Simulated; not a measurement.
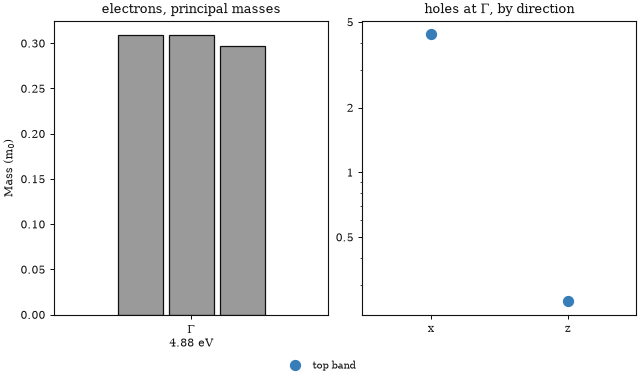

Effective masses at the band extrema of wurtzite AlN, space group P6_3mc, 4 atoms in the cell, in a cell relaxed beforehand (a = 3.107 Å, c = 4.979 Å (hexagonal axes)), in units of the free-electron mass, from finite differences of the levels. Left, the three principal masses of each conduction valley, with its energy above the valence top; right, the masses of the band at the valence top.

Method: r2SCAN, built-in PAW set, no spin polarisation, no spin-orbit coupling, 8×8×4 k mesh, 500 eV cutoff, fixed occupations.

What are the masses of the lowest valley?

Answer. It lies at Γ, 4.88 eV above the valence top, with one mass of 0.297 and two of 0.309. Its 1 equivalent valley gives a density-of-states mass N^(2/3) (m1 m2 m3)^(1/3) = 0.305.

How do the hole masses depend on direction?

Answer. Along x (in the plane) 4.39; along z (along c) 0.252.

Not shown: two further valence bands at Γ, 0.223 eV under the top.

The PAW data sets were made with another functional. LDA, GGA and most meta-GGA functionals understate gaps. An understated gap makes light masses too light.

Run time: a run of the calculation behind this (4 atoms in its input, 2 SCF iterations) needed 5 s of wall time on 2 threads of Arm Neoverse V1, with a peak memory of 0.35 GiB. The command was `dft run input.yaml --threads 2 --pin off --max-ram 5120MiB --backend cpu --events-out ev --progress --plain --runs-dir out`. The host was shared, and the program was a development build.
